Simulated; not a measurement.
**BN: density, localisation and related maps**

Input file:

```
crystal:
  lattice:
    - [2.6440331621, 0.0, 0.0]
    - [-1.3220165811, 2.2897998868, 0.0]
    - [0.0, 0.0, 3.9288309978]
  atoms:
    - { symbol: B, position: [0.657525008, 0.3333333333, 0.9998064453] }
    - { symbol: B, position: [0.342474992, 0.6666666667, 0.4998064453] }
    - { symbol: "N", position: [0.6764528525, 0.3333333333, 0.6251935547] }
    - { symbol: "N", position: [0.3235471475, 0.6666666667, 0.1251935547] }
basis:
  ecutwfc: 520.0
kpoints:
  mp_grid: { grid: [12, 12, 6] }
hamiltonian:
  xc: pbe
scf:
  occupations: { method: gaussian, width: 0.05 }
output:
  forces: true
  stress: true
  eigenvalues: true
  write_density: true
  write_potential: true
  elf: true
  volumetric_format: npy
```

Run with:

```sh
dft run input.yaml --threads 1 --pin off --max-ram 2048MiB --backend cpu --events-out ev --progress --plain --runs-dir out
```

Below, planes, directions and counts refer to the conventional cell (a = 2.64 Å, b = 3.93 Å, c = 2.64 Å, α = 90.00°, β = 120.00°, γ = 90.00°).

Space group P2₁; a structure from a database of computed crystals, not necessarily the ambient phase; changed on purpose from its base cell (mode 4 frozen in at -0.025 Å, strain +e along z and -e/2 along x and y -0.0700); not relaxed (largest force 0.7 eV/Å); computed pressure about 8 GPa in this cell.

These are results of an electronic-structure code, DFT PBE, scalar-relativistic, plane waves, PAW, not measurements.

Core electrons are frozen (PAW), and the valence fields are smoothed inside the atomic spheres.

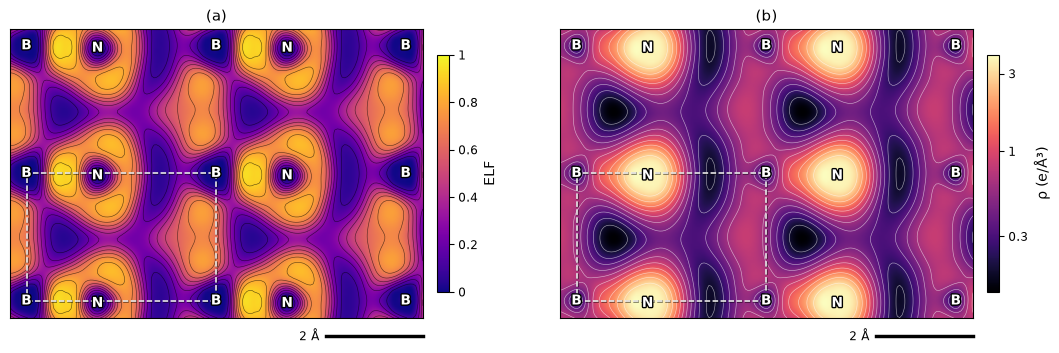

Figure 1. (a) ELF; (b) valence electron density on the (100) plane of the conventional cell.

> Read the bonding off the picture.

Atoms in the plane: B and N.
Atoms just off the plane (B, 0.8 Å away and N, 0.8 Å away) can leave unmarked features too.
B–N (1.47 Å): the density is about 1.7 e/Å³ at the midpoint; the ELF peaks at about 0.95 between the atoms (a shared but strongly polarised pair).
Between the atoms the lowest density in this plane is 0.14 e/Å³.

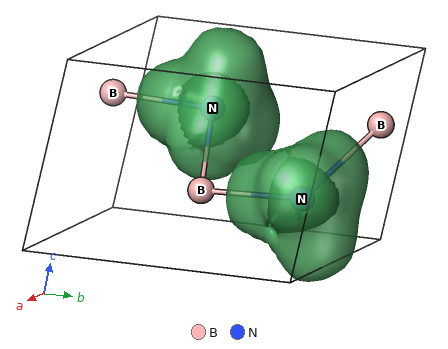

Figure 2. Isosurface of the ELF at 0.7 (green), seen slightly off an axis. Core shells and regions of very low density are left out. Sticks mark near contacts.

> What do the ELF domains correspond to?

At this value the surface marks out two regions on N in which the atom's valence shell and bonds are merged, counted in one cell of 4 atoms. Regions shared between cells count once.


 B–N (1.60 Å): the ELF peaks at about 0.90 between the atoms: a polar covalent bond.

> Does the calculation give a band gap?

It is gapped, with a Kohn–Sham gap of 5.5 eV on the k-point mesh, an upper bound to the gap of this method.

Cost: the PBE single point behind this (4 atoms in its input) took 13 s (wall time) on one thread of Intel Xeon Platinum 8259CL (Skylake/Cascade Lake), with a peak memory of 0.46 GiB. The host was shared, and the program was a development build.
